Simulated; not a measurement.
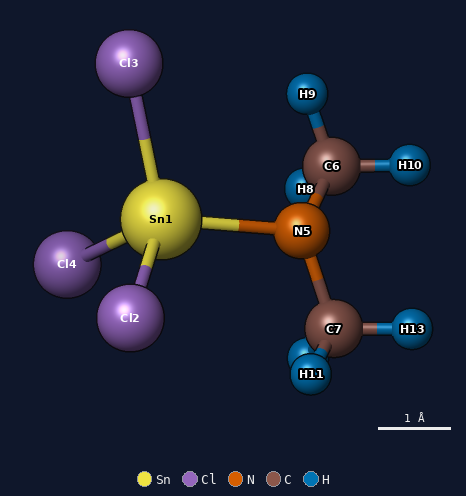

*The starting structure (ball-and-stick view, seen at a tilt; atoms are numbered from 1 in the order of the input). Sticks mark near contacts.*

Bond lengths as drawn: Cl–Sn 2.29 to 2.31 Å, C–H 1.09 to 1.10 Å, C–N 1.46 Å and N–Sn 2.03 Å.

Geometry relaxation, with input and output: C2H6Cl3NSn

The run: geometry relaxation of C2H6Cl3NSn. Method and program: RKS PBE0-D4/def2-TZVP.

Figures and captions count atoms from 1; the log counts them from 0 in places.

## Input file
```yaml
crystal:
  periodic: [false, false, false]
  atoms:
    - {symbol: Sn, position_ang: [-0.987362, -0.561476, 1.433750]}
    - {symbol: Cl, position_ang: [-1.251285, -2.832187, 1.345665]}
    - {symbol: Cl, position_ang: [0.036991, 0.088583, 3.372783]}
    - {symbol: Cl, position_ang: [-3.060953, 0.439857, 1.312074]}
    - {symbol: N, position_ang: [0.165272, 0.022955, -0.137372]}
    - {symbol: C, position_ang: [0.476628, 1.450579, -0.146928]}
    - {symbol: C, position_ang: [-0.308887, -0.449897, -1.436064]}
    - {symbol: H, position_ang: [-0.385191, 2.067724, -0.426221]}
    - {symbol: H, position_ang: [0.840737, 1.764663, 0.833051]}
    - {symbol: H, position_ang: [1.278512, 1.625436, -0.870718]}
    - {symbol: H, position_ang: [-0.522959, -1.519289, -1.394164]}
    - {symbol: H, position_ang: [-1.203197, 0.083855, -1.777793]}
    - {symbol: H, position_ang: [0.487725, -0.299155, -2.171044]}
basis:
  gaussian: {orbitals: def2-TZVP}
hamiltonian: {xc: pbe0, dispersion: d4}
relax: {f_tol: 0.005, max_steps: 200}
```

Command:
```bash
dft run in.yaml --threads 4 --pin off --events-out ev --progress --plain --max-ram 66560MiB --backend cuda --devices 0, --max-vram 37GiB
```

## Output
```
Functional definition: PBE0
  name "PBE0"
  cite "Adamo & Barone, J. Chem. Phys. 110, 6158 (1999) doi:10.1063/1.478522"
  cite "Perdew, Burke & Ernzerhof, Phys. Rev. Lett. 77, 3865 (1996) doi:10.1103/PhysRevLett.77.3865"
  parent pbe
  parameter a = 0.25
  parameter kappa = 0.804
  parameter beta = 0.06672455060314922
  exchange = (1 - a)*pbe_x(kappa = kappa, mu = beta*pi^2/3) + a*exact_x
  correlation = pbe_c(beta = beta)
2044 factors; their error is unknown
mean field evaluation 1: about -47041.2346 eV, gradient 6.5e1 eV
mean field evaluation 2: about -46998.1379 eV, gradient 1.4e2 eV
mean field evaluation 4: about -47050.7555 eV, gradient 7.2e0 eV
mean field evaluation 8: about -47050.8735 eV, gradient 7.7e-2 eV
mean field evaluation 16: about -47051.0483 eV, gradient 2.7e-4 eV
mean field -47051.04829767 eV, -1729.0941325932 hartree, gradient 5.2e-5 eV, S^2 0.000000; 0 other end points of the search recorded, 0 dependent functions left out
the calculation of the forces begins
reference -47051.04833705 eV, -1729.0941340404 hartree; 49, 49 occupied and 241, 241 virtual orbitals, 2044 factors
relax step   1: F+E_penalty+E_count = -47051.44226180 eV  Δ(F+E_penalty+E_count) = +0.000e0 eV  max|allowed force component| = 6.979e-1 eV/Å  Δτ_max = 0.0000 Å  (30 SCF iters, accepted)
these checks for a lower state are left out or cut short: starts, cluster_reference, orbital_swaps, neighbouring_geometries, increment
2044 factors; their error is unknown
mean field -47051.07194624 eV, -1729.0950016624 hartree, gradient 1.1e-5 eV, S^2 0.000000; 0 other end points of the search recorded, 0 dependent functions left out
the calculation of the forces begins
reference -47051.07198561 eV, -1729.0950031091 hartree; 49, 49 occupied and 241, 241 virtual orbitals, 2044 factors
relax step   2: F+E_penalty+E_count = -47051.46468874 eV  Δ(F+E_penalty+E_count) = -2.243e-2 eV  max|allowed force component| = 1.540e-1 eV/Å  Δτ_max = 0.0566 Å  (33 SCF iters, accepted)
these checks for a lower state are left out or cut short: starts, cluster_reference, orbital_swaps, neighbouring_geometries, increment
2044 factors; their error is unknown
mean field evaluation 32: about -47051.0768 eV, gradient 9.9e-6 eV
mean field -47051.07679984 eV, -1729.0951800288 hartree, gradient 9.9e-6 eV, S^2 0.000000; 0 other end points of the search recorded, 0 dependent functions left out
the calculation of the forces begins
reference -47051.07683929 eV, -1729.0951814786 hartree; 49, 49 occupied and 241, 241 virtual orbitals, 2044 factors
relax step   3: F+E_penalty+E_count = -47051.46860329 eV  Δ(F+E_penalty+E_count) = -3.915e-3 eV  max|allowed force component| = 8.786e-2 eV/Å  Δτ_max = 0.0410 Å  (33 SCF iters, accepted)
these checks for a lower state are left out or cut short: starts, cluster_reference, orbital_swaps, neighbouring_geometries, increment
2044 factors; their error is unknown
mean field -47051.08172617 eV, -1729.0953610680 hartree, gradient 9.5e-6 eV, S^2 0.000000; 0 other end points of the search recorded, 0 dependent functions left out
the calculation of the forces begins
reference -47051.08176571 eV, -1729.0953625211 hartree; 49, 49 occupied and 241, 241 virtual orbitals, 2044 factors
relax step   4: F+E_penalty+E_count = -47051.47255736 eV  Δ(F+E_penalty+E_count) = -3.954e-3 eV  max|allowed force component| = 2.896e-2 eV/Å  Δτ_max = 0.0678 Å  (32 SCF iters, accepted)
these checks for a lower state are left out or cut short: starts, cluster_reference, orbital_swaps, neighbouring_geometries, increment
2044 factors; their error is unknown
mean field -47051.08295348 eV, -1729.0954061709 hartree, gradient 9.8e-6 eV, S^2 0.000000; 0 other end points of the search recorded, 0 dependent functions left out
the calculation of the forces begins
reference -47051.08299308 eV, -1729.0954076263 hartree; 49, 49 occupied and 241, 241 virtual orbitals, 2044 factors
relax step   5: F+E_penalty+E_count = -47051.47327970 eV  Δ(F+E_penalty+E_count) = -7.223e-4 eV  max|allowed force component| = 7.488e-2 eV/Å  Δτ_max = 0.0795 Å  (32 SCF iters, accepted)
these checks for a lower state are left out or cut short: starts, cluster_reference, orbital_swaps, neighbouring_geometries, increment
2044 factors; their error is unknown
mean field -47051.08422502 eV, -1729.0954528992 hartree, gradient 9.9e-6 eV, S^2 0.000000; 0 other end points of the search recorded, 0 dependent functions left out
the calculation of the forces begins
reference -47051.08426466 eV, -1729.0954543558 hartree; 49, 49 occupied and 241, 241 virtual orbitals, 2044 factors
relax step   6: F+E_penalty+E_count = -47051.47404921 eV  Δ(F+E_penalty+E_count) = -7.695e-4 eV  max|allowed force component| = 3.232e-2 eV/Å  Δτ_max = 0.0245 Å  (33 SCF iters, accepted)
these checks for a lower state are left out or cut short: starts, cluster_reference, orbital_swaps, neighbouring_geometries, increment
2044 factors; their error is unknown
mean field -47051.08426692 eV, -1729.0954544388 hartree, gradient 9.9e-6 eV, S^2 0.000000; 0 other end points of the search recorded, 0 dependent functions left out
the calculation of the forces begins
reference -47051.08430653 eV, -1729.0954558946 hartree; 49, 49 occupied and 241, 241 virtual orbitals, 2044 factors
relax step   7: F+E_penalty+E_count = -47051.47433826 eV  Δ(F+E_penalty+E_count) = -2.890e-4 eV  max|allowed force component| = 9.194e-3 eV/Å  Δτ_max = 0.0101 Å  (34 SCF iters, accepted)
these checks for a lower state are left out or cut short: starts, cluster_reference, orbital_swaps, neighbouring_geometries, increment
2044 factors; their error is unknown
mean field evaluation 64: about -47051.0843 eV, gradient 1.9e-4 eV
mean field -47051.08424927 eV, -1729.0954537903 hartree, gradient 1.0e-5 eV, S^2 0.000000; 0 other end points of the search recorded, 0 dependent functions left out
the calculation of the forces begins
reference -47051.08428889 eV, -1729.0954552462 hartree; 49, 49 occupied and 241, 241 virtual orbitals, 2044 factors
relax step   8: F+E_penalty+E_count = -47051.47435438 eV  Δ(F+E_penalty+E_count) = -1.612e-5 eV  max|allowed force component| = 3.435e-3 eV/Å  Δτ_max = 0.0036 Å  (35 SCF iters, accepted)
```

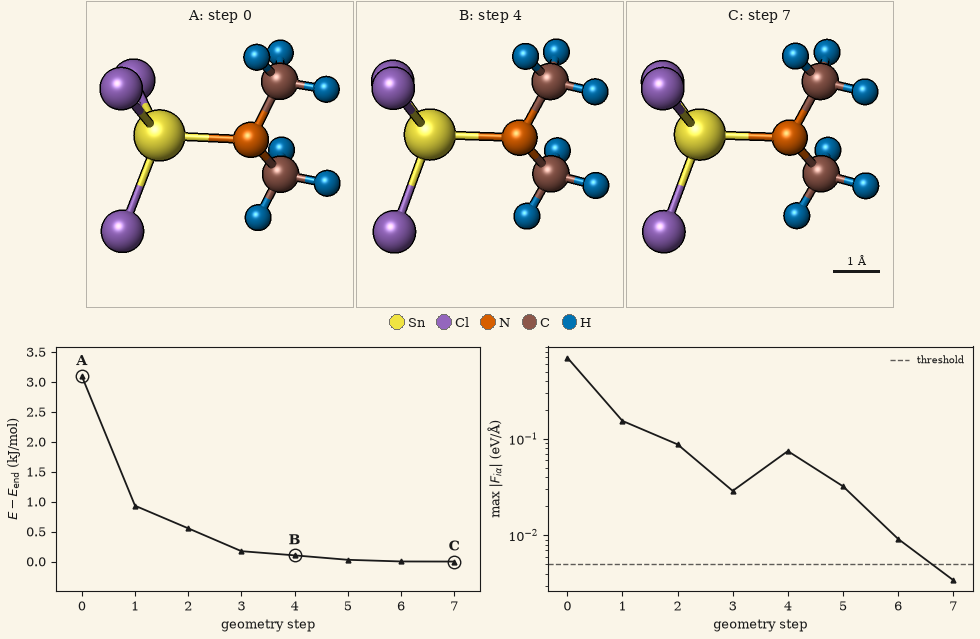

*Frames of the relaxation (ball-and-stick view, seen at a tilt) above the curves, on which the letters mark them (the first geometry is step 0 here and step 1 in the log).*

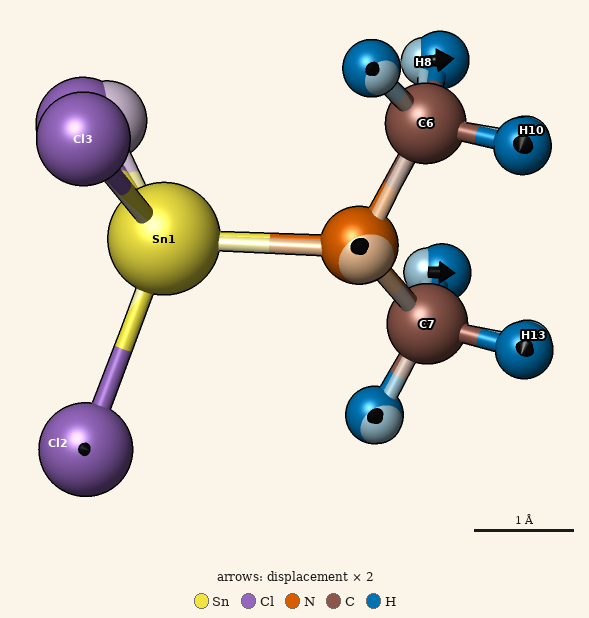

*Start (faint) and end (solid) with the displacements as black arrows, magnified 2 times (ball-and-stick view, seen at a tilt). The two geometries are laid on each other by the best rigid fit.*

The largest move after the best rigid fit is that of Cl4, 0.25 Å. Largest moves by element: Cl 0.25 Å, H 0.15 Å, N 0.10 Å, Sn 0.04 Å, C 0.02 Å. Distances before and after: Sn1–N5 2.034 → 1.994 Å, N5–C6 1.461 → 1.450 Å, Sn1–Cl2 2.288 → 2.299 Å, Sn1–Cl4 2.306 → 2.317 Å. Among the angles that change: Cl4–Sn1–N5 110.1° → 115.1°, Sn1–N5–C6 114.0° → 116.9°. The energy falls by 3.10 kJ/mol in 7 geometry steps. Largest force component: 0.7 eV/Å at the start, 0.0034 eV/Å at the end. (Atoms are counted from 1 in the order of the input.)

```
2044 factors; their error is unknown
mean field -47051.08424927 eV, -1729.0954537903 hartree, gradient 1.0e-5 eV, S^2 0.000000; 1 other end points of the search recorded, 0 dependent functions left out
the calculation of the forces begins
reference -47051.08428889 eV, -1729.0954552462 hartree; 49, 49 occupied and 241, 241 virtual orbitals, 2044 factors
Total energy: -47051.47439400 eV, -1729.1097913446 hartree
Atom 0 at    -1.012992    -0.539451     1.415797 Å, force    -0.000782     0.000145     0.000256 eV/Å
Atom 1 at    -1.202871    -2.829240     1.337992 Å, force     0.000301    -0.000052    -0.000010 eV/Å
Atom 2 at     0.057010     0.099832     3.347531 Å, force     0.000049     0.000188    -0.000052 eV/Å
Atom 3 at    -3.160862     0.323705     1.506701 Å, force     0.000889    -0.000390    -0.000520 eV/Å
Atom 4 at     0.075758     0.062440    -0.143098 Å, force     0.000848     0.000199    -0.000569 eV/Å
Atom 5 at     0.482799     1.453601    -0.159811 Å, force    -0.003435    -0.000216    -0.000906 eV/Å
Atom 6 at    -0.313726    -0.435678    -1.447464 Å, force    -0.002699     0.002500     0.001103 eV/Å
Atom 7 at    -0.298507     2.131839    -0.532242 Å, force     0.001216    -0.001050     0.000782 eV/Å
Atom 8 at     0.780268     1.781199     0.838733 Å, force    -0.000331    -0.000589    -0.000313 eV/Å
Atom 9 at     1.356204     1.559626    -0.813568 Å, force     0.001204    -0.000978    -0.000871 eV/Å
Atom 10 at    -0.599168    -1.488295    -1.389635 Å, force     0.000022     0.000691     0.000362 eV/Å
Atom 11 at    -1.143162     0.127442    -1.899216 Å, force     0.001065    -0.000784     0.000844 eV/Å
Atom 12 at     0.545281    -0.365372    -2.124702 Å, force     0.001652     0.000335    -0.000106 eV/Å
Dipole moment:     0.238876     0.241025    -0.503231 e Å
```

## Trajectory as extended XYZ (Å, eV, eV/Å), 8 frames, from step=1 to step=8
```
13
Properties=species:S:1:pos:R:3:forces:R:3 step=1 energy=-47051.44226
Sn   -0.9874   -0.5615    1.4338    0.4511   0.2814  -0.6979
Cl   -1.2513   -2.8322    1.3457   -0.0315  -0.1563   0.0513
Cl    0.0370    0.0886    3.3728    0.0391   0.0073   0.1656
Cl   -3.0610    0.4399    1.3121   -0.2018   0.0376   0.0747
N     0.1653    0.0230   -0.1374   -0.2052  -0.0826   0.2419
C     0.4766    1.4506   -0.1469   -0.0772  -0.4126   0.0366
C    -0.3089   -0.4499   -1.4361    0.1374   0.1055   0.3861
H    -0.3852    2.0677   -0.4262   -0.0138   0.1446  -0.0387
H     0.8407    1.7647    0.8331   -0.0099   0.0293   0.0082
H     1.2785    1.6254   -0.8707    0.0090   0.0316  -0.0335
H    -0.5230   -1.5193   -1.3942   -0.0259  -0.0103  -0.0167
H    -1.2032    0.0839   -1.7778   -0.0733   0.0080  -0.1325
H     0.4877   -0.2992   -2.1710    0.0019   0.0166  -0.0451
13
Properties=species:S:1:pos:R:3:forces:R:3 step=2 energy=-47051.46469
Sn   -0.9803   -0.5460    1.4067   -0.0105   0.0052  -0.0025
Cl   -1.2496   -2.8294    1.3627    0.0008   0.0168   0.0007
Cl    0.0291    0.0753    3.3772   -0.0090  -0.0027  -0.0138
Cl   -3.0905    0.4215    1.3568    0.0459  -0.0348   0.0197
N     0.1652    0.0231   -0.1383   -0.1367   0.1022  -0.0680
C     0.4775    1.4465   -0.1512    0.0319  -0.1540   0.0168
C    -0.3055   -0.4455   -1.4353    0.0967   0.0051   0.1268
H    -0.3730    2.0774   -0.4438   -0.0056   0.0274  -0.0124
H     0.8332    1.7663    0.8304    0.0000   0.0207   0.0043
H     1.2870    1.6179   -0.8685    0.0109   0.0154  -0.0091
H    -0.5289   -1.5135   -1.3952   -0.0126  -0.0090  -0.0152
H    -1.1940    0.0900   -1.7969   -0.0156   0.0081  -0.0266
H     0.4958   -0.3021   -2.1677    0.0036  -0.0007  -0.0208
13
Properties=species:S:1:pos:R:3:forces:R:3 step=3 energy=-47051.46860
Sn   -0.9842   -0.5469    1.4101   -0.0337  -0.0050   0.0285
Cl   -1.2469   -2.8315    1.3692    0.0121   0.0245  -0.0131
Cl    0.0287    0.0711    3.3803    0.0008   0.0009  -0.0300
Cl   -3.1015    0.4014    1.3908    0.0206  -0.0187   0.0123
N     0.1433    0.0327   -0.1390   -0.0647   0.0873  -0.0879
C     0.4783    1.4487   -0.1554    0.0060  -0.0792   0.0163
C    -0.3056   -0.4425   -1.4391    0.0390   0.0013   0.0712
H    -0.3574    2.0940   -0.4632    0.0068  -0.0077   0.0015
H     0.8259    1.7711    0.8286   -0.0005   0.0089  -0.0006
H     1.2992    1.6060   -0.8638    0.0072  -0.0016   0.0050
H    -0.5373   -1.5089   -1.3977   -0.0054  -0.0016  -0.0077
H    -1.1848    0.0950   -1.8234    0.0073  -0.0020   0.0043
H     0.5083   -0.3086   -2.1603    0.0045  -0.0072   0.0001
13
Properties=species:S:1:pos:R:3:forces:R:3 step=4 energy=-47051.47256
Sn   -0.9994   -0.5423    1.4123    0.0075  -0.0110   0.0108
Cl   -1.2299   -2.8299    1.3597    0.0073   0.0183  -0.0153
Cl    0.0396    0.0771    3.3682    0.0015   0.0063  -0.0240
Cl   -3.1288    0.3695    1.4441   -0.0121  -0.0007   0.0075
N     0.1073    0.0501   -0.1429   -0.0022   0.0001  -0.0003
C     0.4803    1.4524   -0.1581    0.0119  -0.0109   0.0283
C    -0.3081   -0.4401   -1.4441    0.0035  -0.0290   0.0194
H    -0.3303    2.1175   -0.4877   -0.0102   0.0102  -0.0126
H     0.8120    1.7734    0.8324   -0.0062  -0.0055  -0.0138
H     1.3228    1.5871   -0.8460    0.0010  -0.0087   0.0029
H    -0.5560   -1.5032   -1.3935    0.0024   0.0182  -0.0006
H    -1.1696    0.1003   -1.8610   -0.0092   0.0133  -0.0101
H     0.5261   -0.3303   -2.1463    0.0048  -0.0006   0.0078
13
Properties=species:S:1:pos:R:3:forces:R:3 step=5 energy=-47051.47328
Sn   -1.0146   -0.5388    1.4162   -0.0442  -0.0066   0.0389
Cl   -1.2139   -2.8287    1.3172    0.0051   0.0268   0.0254
Cl    0.0621    0.1126    3.3421   -0.0197  -0.0286  -0.0133
Cl   -3.1615    0.3331    1.5067    0.0344  -0.0170   0.0020
N     0.0766    0.0598   -0.1392    0.0191   0.0493  -0.0749
C     0.4812    1.4518   -0.1567    0.0203   0.0598  -0.0066
C    -0.3111   -0.4396   -1.4436   -0.0146  -0.0229  -0.0608
H    -0.3039    2.1347   -0.5174    0.0261  -0.0499   0.0134
H     0.7910    1.7762    0.8401   -0.0106  -0.0105  -0.0269
H     1.3477    1.5623   -0.8213   -0.0343  -0.0172   0.0299
H    -0.5820   -1.4971   -1.3869    0.0068   0.0330  -0.0006
H    -1.1505    0.1118   -1.8952    0.0387  -0.0123   0.0365
H     0.5451   -0.3565   -2.1251   -0.0270  -0.0039   0.0367
13
Properties=species:S:1:pos:R:3:forces:R:3 step=6 energy=-47051.47405
Sn   -1.0192   -0.5356    1.4145    0.0212  -0.0101  -0.0001
Cl   -1.2057   -2.8257    1.3401   -0.0051  -0.0052  -0.0091
Cl    0.0570    0.0920    3.3464    0.0016   0.0119   0.0024
Cl   -3.1669    0.3251    1.5177    0.0000   0.0042  -0.0065
N     0.0719    0.0651   -0.1442   -0.0039  -0.0044   0.0098
C     0.4825    1.4548   -0.1608    0.0088   0.0323  -0.0048
C    -0.3113   -0.4367   -1.4486   -0.0093  -0.0100  -0.0301
H    -0.2981    2.1376   -0.5288    0.0177  -0.0190   0.0054
H     0.7855    1.7795    0.8377   -0.0074  -0.0043  -0.0181
H     1.3545    1.5597   -0.8183   -0.0254  -0.0077   0.0189
H    -0.5894   -1.4919   -1.3896    0.0032   0.0220  -0.0021
H    -1.1443    0.1195   -1.9043    0.0205  -0.0086   0.0116
H     0.5494   -0.3616   -2.1247   -0.0219  -0.0011   0.0224
13
Properties=species:S:1:pos:R:3:forces:R:3 step=7 energy=-47051.47434
Sn   -1.0140   -0.5390    1.4158   -0.0012  -0.0005   0.0017
Cl   -1.2049   -2.8286    1.3372   -0.0001  -0.0013  -0.0004
Cl    0.0576    0.0983    3.3473    0.0004   0.0010   0.0010
Cl   -3.1613    0.3252    1.5092    0.0008  -0.0001  -0.0010
N     0.0748    0.0628   -0.1429   -0.0036   0.0063  -0.0073
C     0.4821    1.4540   -0.1601    0.0004  -0.0092   0.0025
C    -0.3130   -0.4360   -1.4476    0.0044   0.0007   0.0083
H    -0.2990    2.1331   -0.5310   -0.0022  -0.0015  -0.0026
H     0.7814    1.7811    0.8380    0.0010   0.0007   0.0015
H     1.3546    1.5587   -0.8152    0.0018   0.0037  -0.0005
H    -0.5957   -1.4893   -1.3898   -0.0007  -0.0024  -0.0002
H    -1.1435    0.1246   -1.9003   -0.0001   0.0036   0.0010
H     0.5468   -0.3634   -2.1235   -0.0007  -0.0011  -0.0039
13
Properties=species:S:1:pos:R:3:forces:R:3 step=8 energy=-47051.47435
Sn   -1.0130   -0.5395    1.4158   -0.0008   0.0001   0.0003
Cl   -1.2029   -2.8292    1.3380    0.0003  -0.0001   0.0000
Cl    0.0570    0.0998    3.3475    0.0000   0.0002  -0.0001
Cl   -3.1609    0.3237    1.5067    0.0009  -0.0004  -0.0005
N     0.0758    0.0624   -0.1431    0.0008   0.0002  -0.0006
C     0.4828    1.4536   -0.1598   -0.0034  -0.0002  -0.0009
C    -0.3137   -0.4357   -1.4475   -0.0027   0.0025   0.0011
H    -0.2985    2.1318   -0.5322    0.0012  -0.0010   0.0008
H     0.7803    1.7812    0.8387   -0.0003  -0.0006  -0.0003
H     1.3562    1.5596   -0.8136    0.0012  -0.0010  -0.0009
H    -0.5992   -1.4883   -1.3896    0.0000   0.0007   0.0004
H    -1.1432    0.1274   -1.8992    0.0011  -0.0008   0.0008
H     0.5453   -0.3654   -2.1247    0.0017   0.0003  -0.0001
```

## Key numbers

```json
{"quantity": "outcome", "value": "converged"}
{"quantity": "total energy", "value": "−47051.4744 eV"}
{"quantity": "mean-field energy", "value": "−47051.0843 eV"}
{"quantity": "dispersion energy", "value": "−0.3901 eV"}
{"quantity": "SCF solution under orbital rotations", "value": "stable"}
{"quantity": "largest force (length of the vector) at the end", "value": "0.004 eV/Å"}
{"quantity": "dipole moment", "value": "2.92 D"}
{"quantity": "hardware", "value": "4 CPU threads and a GPU, shared host"}
{"quantity": "wall time", "value": "18 s (CPU time 31 s)"}
{"quantity": "peak memory", "value": "0.97 GiB"}
```

Hardware used: one NVIDIA H100 GPU, with 4 threads of AMD EPYC 7R13. The machine and GPU were shared with other jobs. The program was a development build.
